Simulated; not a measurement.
# Predicting a coupling of MnSb from a short series in isotropic strain

How does one exchange coupling of MnSb follow strain? One row of the series is withheld as a test of the fit.

Method: PBEsol; plane-wave spin-polarised DFT, collinear, PAW, exchange couplings from one run's states; PAW set soft_1.

The database entry behind the starting cell differs from later determinations by our own check (a about 0.5 % long), so it need not match the best structure at ambient conditions.

In doubt: couplings from runs with rigid moments are approximate, which bears on exchange couplings and what follows from them.

### 1. Set-up

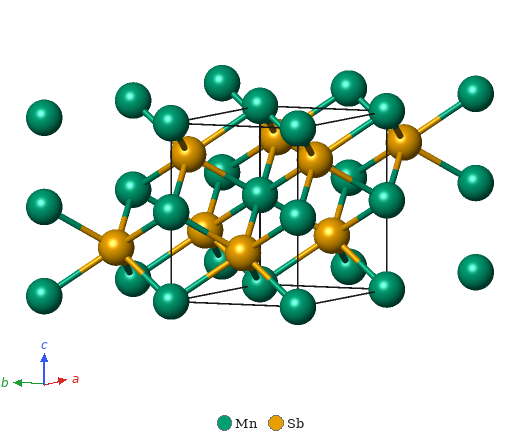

The starting structure, seen from a free direction (manganese teal, antimony orange). 2×2×1 cells are drawn. Bonds to atoms that aren't drawn are left out. Some periodic images of atoms are drawn too.

### 2. The reference run

input.yaml

```yaml
crystal:
  lattice:
    - [4.15, 0.0, 0.0]
    - [-2.075, 3.5940054257, 0.0]
    - [0.0, 0.0, 5.78]
  atoms:
    - { symbol: Mn, position: [0.0, 0.0, 0.0], spin: 3.4 }
    - { symbol: Mn, position: [0.0, 0.0, 0.5], spin: 3.4 }
    - { symbol: Sb, position: [0.3333333333, 0.6666666667, 0.25] }
    - { symbol: Sb, position: [0.6666666667, 0.3333333333, 0.75] }
magnetization:
  spin_polarized: true
kpoints:
  mp_grid: { grid: [12, 12, 8] }
  band_path:
    path:
      - [0.0, 0.0, 0.0]
      - [0.5, 0.0, 0.0]
      - [0.3333333333, 0.3333333333, 0.0]
      - [0.0, 0.0, 0.0]
      - [0.0, 0.0, 0.5]
      - [0.5, 0.0, 0.5]
      - [0.3333333333, 0.3333333333, 0.5]
    npoints: 11
hamiltonian:
  xc: pbesol
  pseudopotentials: { kind: paw, paw: { folder: soft_1 }, xc_functional: pbe }
scf:
  occupations: { method: fermi_dirac, width: 0.1 }
  lower_state_search: "off"
output:
  write_bands: true
  eigenstates:
    nscf_kmesh: { grid: [12, 12, 8] }
    top_band: c60
    exchange_couplings: { magnetic: [{ species: Mn }], moments: rigid }
checkpoint:
  read: ground.run
```

Started as:

```
> dft run input.yaml --threads 4 --pin off --max-ram 8192MiB --backend cpu --events-out ev --progress --plain --runs-dir out
```

Numbers of over 12 decimals in the logs are rounded to 6 here.

Output:

```text
[...]
k-point 0 ↑: bands = [... 26 lower, 9.4455, 9.4455, 10.1801, 10.1801, 11.5254, 12.4766, 12.4766, 14.2772, ... 7 higher]
  k-point 1 ↑: bands = [... 26 lower, 9.3934, 9.3934, 10.0939, 10.0939, 11.4462, 12.6122, 12.6122, 14.1039, ... 7 higher]
  k-point 2 ↑: bands = [... 26 lower, 9.2472, 9.2472, 9.9026, 9.9026, 11.2667, 12.9464, 12.9464, 13.1402, ... 7 higher]
  k-point 94 ↓: bands = [... 26 lower, 12.4963, 12.4963, 12.6839, 12.6839, 13.1261, 13.1261, 13.3809, 13.3809, ... 7 higher]
[key lines of the parts left out:]
SCF converged after 2 iterations
Magnetization: 6.6869 μB (33.3434 up, 26.6566 down)
Free energy (F): -20553.533421 eV
Fermi energy:    12.014188 eV
```

Run time: 49 s. Hardware: 4 threads of Arm Neoverse V1, shared host; peak memory 1.1 GiB; 3.2 min of CPU time.

The state is ferromagnetic, the couplings are taken by the formula for rigid moments, and E = −Σ J_ij e_i·e_j over ordered pairs of unit vectors. The series follows the Mn–Mn pairs at 2.89 Å that are the strongest in this run. The other runs scale the cell and the atoms with it by 1 + ε, without relaxing, and converge the same order anew.

### 3. The series

| strain ε (%) | J (meV) | mean-field temperature (K) | largest moment (μB) | cheapest rotation on the mesh | gap |
| --- | --- | --- | --- | --- | --- |
| -4 | 29.68 | 597 | 2.92 | negative | none |
| -2 | 25.72 | 583 | 3.19 | not negative | none |
| -1 | ? | ? | ? | ? | ? |
| 0 | 17.29 | 646 | 3.41 | not negative | none |
| +1 | 13.12 | 659 | 3.50 | not negative | none |
| +2 | 9.316 | 660 | 3.59 | not negative | none |
| +4 | 2.744 | 632 | 3.75 | not negative | none |

The cheapest rotation is the lowest energy of a small turn of the moments; a negative one marks a state that is not the lowest by its couplings. Wanted: J at strain ε = -1 %.

### 4. The fit

J is a net of several terms, and no law is assured; as a first guess try a power of the distance, |J| ∝ d^(−n), a straight line of ln|J| against ln(1 + ε): ln|J| = a + b ln(1 + ε), with n = −b.

| x = ln(1 + ε) | y = ln\|J\| | x − x̄ | y − ȳ | fit |
| --- | --- | --- | --- | --- |
| -0.04082 | 3.390 | -0.0421 | 0.840 | 3.733 |
| -0.02020 | 3.247 | -0.0215 | 0.697 | 3.155 |
| 0 | 2.850 | -0.00132 | 0.300 | 2.588 |
| 0.009950 | 2.574 | 0.00863 | 0.0236 | 2.308 |
| 0.01980 | 2.232 | 0.0185 | -0.319 | 2.032 |
| 0.03922 | 1.009 | 0.0379 | -1.54 | 1.487 |

With x̄ = 0.001325 and ȳ = 2.551, least squares gives b = Σ(x − x̄)(y − ȳ)/Σ(x − x̄)² = -28.07 and a = ȳ − b x̄ = 2.588. At x = -0.01005 the line gives y = 2.870, so J = 17.6 meV.

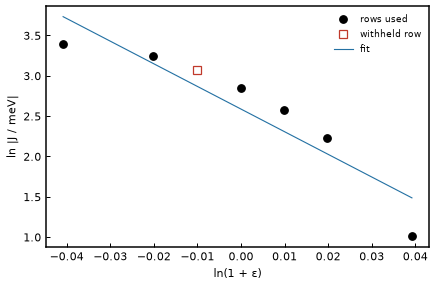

The straight-line fit, with the withheld run beside it.

### 5. Results

```json
{"J predicted by the fit": "17.6 meV", "J of the withheld run": "21.6 meV", "mean-field temperature of the withheld run": "621 K", "largest moment of the withheld run": "3.31 μB", "its cheapest rotation and gap": "not negative, none"}
```

**Reading.** The fit predicts 17.6 meV, and the withheld run gave 21.6 meV: a miss of 18 %. The line holds the rows used within 62 % of J, so this law does not describe the series. No exponent is read from so poor a fit. In 1 of the 7 runs the program gave no Tyablikov temperature (state not lowest). At +4 another pair is stronger than the one followed. Where the cheapest rotation is negative the state is not the lowest by its own couplings, or nearly so, and the mean-field temperature can be that of another order; the fit is made on J alone. At constrained moments the reference run gives 15.5 meV for these pairs.

To bear in mind: Leaving out the upper third of the empty bands moves the rigid couplings by up to 4.8 % in these runs, a measure of how firm the rows are. Computed site moments are counted inside spheres whose size follows the cell. Couplings at rigid moments can miss size and sign. Atoms were strained with the cell and not relaxed. Temperatures are mean-field values for classical spins, which lie above the model's own transition. Against total energies, these couplings put the other orders at 64 meV («antiferro q=(0,0,1/2) +−+−», self-consistent 42), 127 meV («antiferro q=(0,1/2,0) +−−+», self-consistent 98), 97 meV («antiferro +−», self-consistent 101) and 82 meV («antiferro q=(0,1/2,1/2) +−+−», self-consistent 107) a magnetic atom above «ferro ++» (free energies at a smearing of 0.1 eV; pairs out to 11.4 Å, the last 1 Å of which moves the sums by up to 0.61 meV; q in fractions of the reciprocal vectors of the smallest cell). The cell is a database entry; whether it is the phase that this substance takes at low temperature was not checked, so the results belong to this structure alone. The program's own search for lower states was off in the run that this rests on.

[Logs and program files are shortened in this print: banners, set-up blocks, solver, clock and traceback lines can be left out without a mark of their own.]

[Logs are printed without paths, hosts, clocks, repeated set-up lines and the standing remarks that a program may print on its own settings, such as how far it seeks lower states.]

[Hosts, paths, dates, database ids (printed as entryN), source tags and the programs' standing remarks are cut or masked in the printed files.]

[Where a cell is said to come from a database of computed structures, the database is the Materials Project.]
